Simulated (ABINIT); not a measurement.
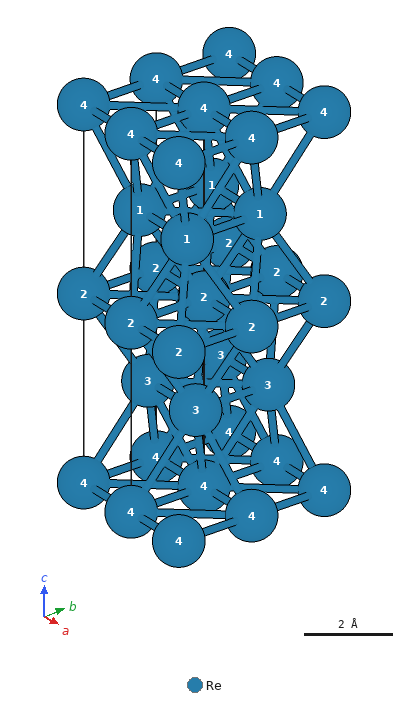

Figure 1. The input geometry (ball-and-stick view of the cell of the calculation, repeated 2 × 2 × 1, seen slightly off an axis; atoms are numbered from 1 in the order of the input). An atom can appear more than once, as a periodic image. Near neighbours in the periodic cell (some may lie outside the picture): Re has 12 Re at 2.75 to 2.77 Å.

**Re: positron calculation (part 1 of 2)**

System: Re (P6₃/mmc, 4 atoms in the cell).
Method: Kohn-Sham DFT of a periodic cell, LDA, JTH PAW LDA v2.0, no spin polarisation (ABINIT 10.8.3).

The structure derives from a Materials Project entry.

### Input
```
ndtset 2

pp_dirpath "./"
pseudos "Re.LDA_PW-JTH.xml"

acell 5.2277145291 5.227714529 16.8919692228
rprim
     1.0000000000     0.0000000000     0.0000000000
    -0.5000000000     0.8660254038     0.0000000000
     0.0000000000     0.0000000000     1.0000000000
ntypat 1
znucl 75
natom 4
typat 1 1 1 1
xred
            2/3            1/3            3/4
            0.0            0.0            1/2
            1/3            2/3            1/4
            0.0            0.0            0.0

ecut 517.016339 eV
pawecutdg 38.0

ixc 7

nstep 80

iomode 3
prteig 0
prtebands 0
prtwf 0

kptopt1 1
ngkpt1 8 8 2
nshiftk1 1
shiftk1 0.0 0.0 0.0
nband1 36
occopt1 7
tsmear1 0.00367493
tolvrs1 1.0e-10
prtden1 1

positron2 1
ixcpositron2 3
getden2 1
kptopt2 0
nkpt2 1
kpt2 0.0 0.0 0.0
nband2 1
occopt2 2
occ2 1.0
posocc2 1.0
toldfe2 1.0e-7
nline2 10
nnsclo2 2
optforces2 0
optstress2 0
prtden2 0
```

Command:
```bash
abinit run.abi > log 2>&1
```

### What the program printed
```
.Version 10.8.3 of ABINIT
 DATASET    1 : space group P6_3/m m c (#194); Bravais hP (primitive hexag.)
================================================================================
 Values of the parameters that define the memory need for DATASET  1.
     intxc =       0    ionmov =       0      iscf =      17    lmnmax =      18
     lnmax =       6     mgfft =      72  mpssoang =       3    mqgrid =    4688
     natom =       4  nloc_mem =       2    nspden =       1   nspinor =       1
    nsppol =       1      nsym =      24    n1xccc =       1    ntypat =       1
    occopt =       7   xclevel =       1
       mpw =        1601          nfft =       41472          nkpt =          20
 PAW method is used; the additional fine FFT grid is defined by:
   mgfftf=        96    nfftf =     86400
================================================================================
================================================================================

 DATASET    2 : space group P6_3/m m c (#194); Bravais hP (primitive hexag.)
================================================================================
 Values of the parameters that define the memory need for DATASET  2.
     intxc =       0    ionmov =       0      iscf =      17    lmnmax =      18
     lnmax =       6     mgfft =      72  mpssoang =       3    mqgrid =    4688
     natom =       4  nloc_mem =       2    nspden =       1   nspinor =       1
    nsppol =       1      nsym =      24    n1xccc =       1    ntypat =       1
    occopt =       2   xclevel =       1
       mpw =         797          nfft =       41472          nkpt =           1
 PAW method is used; the additional fine FFT grid is defined by:
   mgfftf=        96    nfftf =     86400
================================================================================
================================================================================

--------------------------------------------------------------------------------
------------- Echo of variables that govern the present computation ------------
--------------------------------------------------------------------------------
 -outvars: echo values of preprocessed input variables --------
            acell      5.2277145291E+00  5.2277145290E+00  1.6891969223E+01 Bohr
              amu      1.86207000E+02
             ecut      1.90000000E+01 Hartree
           getden1          0
           getden2          1
              ixc           7
      ixcpositron1          1
      ixcpositron2          3
           jdtset        1    2
           kptopt1          1
           kptopt2          0
         kptrlatt        8    0    0      0    8    0      0    0    2
          kptrlen1     3.37839384E+01
          kptrlen2     3.00000000E+01
            natom           4
            nband1         36
            nband2          1
           ndtset           2
            ngfft          24      24      72
          ngfftdg          30      30      96
             nkpt1         20
             nkpt2          1
            nline1          4
            nline2         10
           nnsclo1          0
           nnsclo2          2
            nstep          80
             nsym          24
           ntypat           1
           occopt1          7
           occopt2          2
        optforces1          2
        optforces2          0
        optstress1          1
        optstress2          0
        pawecutdg      3.80000000E+01 Hartree
         positron1          0
         positron2          1
           prtden1          1
           prtden2          0
        prtebands           0
           prteig           0
            prtwf           0
            rprim      1.0000000000E+00  0.0000000000E+00  0.0000000000E+00
                      -5.0000000000E-01  8.6602540380E-01  0.0000000000E+00
                       0.0000000000E+00  0.0000000000E+00  1.0000000000E+00
           shiftk1     0.00000000E+00  0.00000000E+00  0.00000000E+00
           shiftk2     5.00000000E-01  5.00000000E-01  5.00000000E-01
          spgroup         194
           toldfe1     0.00000000E+00 Hartree
           toldfe2     1.00000000E-07 Hartree
           tolvrs1     1.00000000E-10
           tolvrs2     0.00000000E+00
           tsmear1     3.67493000E-03 Hartree
           tsmear2     1.00000000E-02 Hartree
            typat      1  1  1  1
           useylm           1
           xangst      1.3831936960E+00  7.9858725273E-01  6.7041338654E+00
                       0.0000000000E+00  0.0000000000E+00  4.4694225770E+00
                       1.7639187520E-11  1.5971745055E+00  2.2347112885E+00
                       0.0000000000E+00  0.0000000000E+00  0.0000000000E+00
            xcart      2.6138572646E+00  1.5091111953E+00  1.2668976917E+01
                       0.0000000000E+00  0.0000000000E+00  8.4459846114E+00
                       3.3333233496E-11  3.0182223906E+00  4.2229923057E+00
                       0.0000000000E+00  0.0000000000E+00  0.0000000000E+00
             xred      6.6666666667E-01  3.3333333333E-01  7.5000000000E-01
                       0.0000000000E+00  0.0000000000E+00  5.0000000000E-01
                       3.3333333333E-01  6.6666666667E-01  2.5000000000E-01
                       0.0000000000E+00  0.0000000000E+00  0.0000000000E+00
            znucl       75.00000

================================================================================

 chkinp: Checking input parameters for consistency, jdtset=   1.

 chkinp: Checking input parameters for consistency, jdtset=   2.

================================================================================
== DATASET  1 ==================================================================

--- !DatasetInfo
iteration_state: {dtset: 1, }
dimensions: {natom: 4, nkpt: 20, mband: 36, nsppol: 1, nspinor: 1, nspden: 1, mpw: 1601, }
cutoff_energies: {ecut:  19.0, pawecutdg:  38.0, }
electrons: {nelect:   6.00000000E+01, charge:   0.00000000E+00, occopt:   7.00000000E+00, tsmear:   3.67493000E-03, }
meta: {optdriver: 0, ionmov: 0, optcell: 0, iscf: 17, paral_kgb: 0, }
...

 Exchange-correlation functional for the present dataset will be:
  LDA: Perdew-Wang 92 LSD fit to Ceperley-Alder data - ixc=7
  J.P.Perdew and Y.Wang, PRB 45, 13244 (1992)

 Real(R)+Recip(G) space primitive vectors, cartesian coordinates (Bohr,Bohr^-1):
 R(1)=  5.2277145  0.0000000  0.0000000  G(1)=  0.1912882  0.1104403  0.0000000
 R(2)= -2.6138573  4.5273336  0.0000000  G(2)=  0.0000000  0.2208806  0.0000000
 R(3)=  0.0000000  0.0000000 16.8919692  G(3)=  0.0000000  0.0000000  0.0591997
 Unit cell volume ucvol=  3.9979250E+02 bohr^3
 Angles (23,13,12)=  9.00000000E+01  9.00000000E+01  1.20000000E+02 degrees

 Coarse grid specifications (used for wave-functions):

 getcut: wavevector=  0.0000  0.0000  0.0000  ngfft=  24  24  72
         ecut(hartree)=     19.000   => boxcut(ratio)=   2.17225

 Fine grid specifications (used for densities):

 getcut: wavevector=  0.0000  0.0000  0.0000  ngfft=  30  30  96
         ecut(hartree)=     38.000   => boxcut(ratio)=   2.04802

--- Pseudopotential description ------------------------------------------------
- pspini: atom type   1  psp file is ./Re.LDA_PW-JTH.xml
 Pseudopotential format is: paw10
 basis_size (lnmax)=  6 (lmn_size= 18), orbitals=   0   0   1   1   2   2
 Spheres core radius: rc_sph= 2.21457510
 Shapefunction is BESSEL type: shapef(r,l)=aa(1,l)*jl(q(1,l)*r)+aa(2,l)*jl(q(2,l)*r)
 Radius for shape functions =  2.01218764
 Compensation charge density is not taken into account in XC energy/potential

   1.14926738E+04                                ecore*ucvol(ha*bohr**3)
--------------------------------------------------------------------------------

================================================================================

--- !BeginCycle
iteration_state: {dtset: 1, }
solver: {iscf: 17, nstep: 80, nline: 4, wfoptalg: 10, }
tolerances: {tolvrs: 1.00E-10, }
...

     iter   Etot(hartree)      deltaE(h)  residm     nres2
 ETOT  1  -320.72081035414    -3.207E+02 2.115E+00 1.608E+01
 ETOT  2  -322.25961433843    -1.539E+00 4.382E-02 2.564E+00
 ETOT  3  -322.25946401505     1.503E-04 5.824E-03 7.315E-01
 ETOT  4  -322.26062257593    -1.159E-03 1.251E-02 5.455E-01
 ETOT  5  -322.25927066426     1.352E-03 1.337E-03 1.877E-03
 ETOT  6  -322.25930548501    -3.482E-05 5.053E-04 6.226E-04
 ETOT  7  -322.25930508652     3.985E-07 2.177E-04 8.804E-05
 ETOT  8  -322.25930503833     4.819E-08 1.860E-04 2.495E-06
 ETOT  9  -322.25930503554     2.794E-09 1.038E-04 2.281E-07
 ETOT 10  -322.25930503521     3.263E-10 9.093E-05 1.323E-08
 ETOT 11  -322.25930503520     1.114E-11 4.959E-05 6.621E-10
 ETOT 12  -322.25930503520    -4.547E-13 4.326E-05 3.633E-12

 At SCF step   12       nres2   =  3.63E-12 < tolvrs=  1.00E-10 =>converged.

 Cartesian components of stress tensor (hartree/bohr^3)
  sigma(1 1)=  4.46205361E-04  sigma(3 2)=  0.00000000E+00
  sigma(2 2)=  4.46205361E-04  sigma(3 1)=  0.00000000E+00
  sigma(3 3)=  5.20850825E-04  sigma(2 1)= -7.99035038E-13

--- !ResultsGS
iteration_state: {dtset: 1, }
comment   : Summary of ground state results
lattice_vectors:
- [  5.2277145,   0.0000000,   0.0000000, ]
- [ -2.6138573,   4.5273336,   0.0000000, ]
- [  0.0000000,   0.0000000,  16.8919692, ]
lattice_lengths: [   5.22771,    5.22771,   16.89197, ]
lattice_angles: [ 90.000,  90.000, 120.000, ] # degrees, (23, 13, 12)
lattice_volume:   3.9979250E+02
convergence: {deltae: -4.547E-13, res2:  3.633E-12, residm:  4.326E-05, diffor: null, }
etotal    :  -3.22259305E+02
entropy   :   0.00000000E+00
fermie    :   3.72161304E-01
cartesian_stress_tensor: # hartree/bohr^3
- [  4.46205361E-04,  -7.99035038E-13,   0.00000000E+00, ]
- [ -7.99035038E-13,   4.46205361E-04,   0.00000000E+00, ]
- [  0.00000000E+00,   0.00000000E+00,   5.20850825E-04, ]
pressure_GPa:  -1.3860E+01
xred      :
- [  6.6667E-01,   3.3333E-01,   7.5000E-01, Re]
- [  0.0000E+00,   0.0000E+00,   5.0000E-01, Re]
- [  3.3333E-01,   6.6667E-01,   2.5000E-01, Re]
- [  0.0000E+00,   0.0000E+00,   0.0000E+00, Re]
cartesian_forces: # hartree/bohr
- [ -6.43839007E-30,  -7.80613310E-29,  -0.00000000E+00, ]
- [ -3.21919503E-29,  -3.71720624E-30,  -0.00000000E+00, ]
- [  7.08222907E-29,   8.54957435E-29,  -0.00000000E+00, ]
- [ -3.21919503E-29,  -3.71720624E-30,  -0.00000000E+00, ]
force_length_stats: {min:   3.24058527E-29, max:   1.11019453E-28, mean:   6.35393886E-29, }
...

 Integrated electronic density in atomic spheres:
 ------------------------------------------------
 Atom  Sphere_radius  Integrated_density
    1        2.21458         12.10926427
    2        2.21458         12.12951134
    3        2.21458         12.10926427
    4        2.21458         12.12951134

================================================================================

 ----iterations are completed or convergence reached----

 Mean square residual over all n,k,spin=   12.187E-08; max=  43.258E-06
 reduced coordinates (array xred) for    4 atoms
       0.666666666667      0.333333333333      0.750000000000
       0.000000000000      0.000000000000      0.500000000000
       0.333333333333      0.666666666667      0.250000000000
       0.000000000000      0.000000000000      0.000000000000
 rms dE/dt=  2.0195E-28; max dE/dt=  4.0390E-28; dE/dt below (all hartree)
    1      -0.000000000000      0.000000000000      0.000000000000
    2       0.000000000000      0.000000000000      0.000000000000
    3      -0.000000000000     -0.000000000000      0.000000000000
    4       0.000000000000      0.000000000000      0.000000000000

 cartesian coordinates (angstrom) at end:
    1      1.38319369602356     0.79858725273458     6.70413386543730
    2      0.00000000000000     0.00000000000000     4.46942257695820
    3      0.00000000001764     1.59717450546915     2.23471128847910
    4      0.00000000000000     0.00000000000000     0.00000000000000

 cartesian forces (hartree/bohr) at end:
    1     -0.00000000000000    -0.00000000000000    -0.00000000000000
    2     -0.00000000000000    -0.00000000000000    -0.00000000000000
    3      0.00000000000000     0.00000000000000    -0.00000000000000
    4     -0.00000000000000    -0.00000000000000    -0.00000000000000
 frms,max,avg= 4.1393057E-29 8.5495743E-29   0.000E+00  0.000E+00  0.000E+00 h/b
```
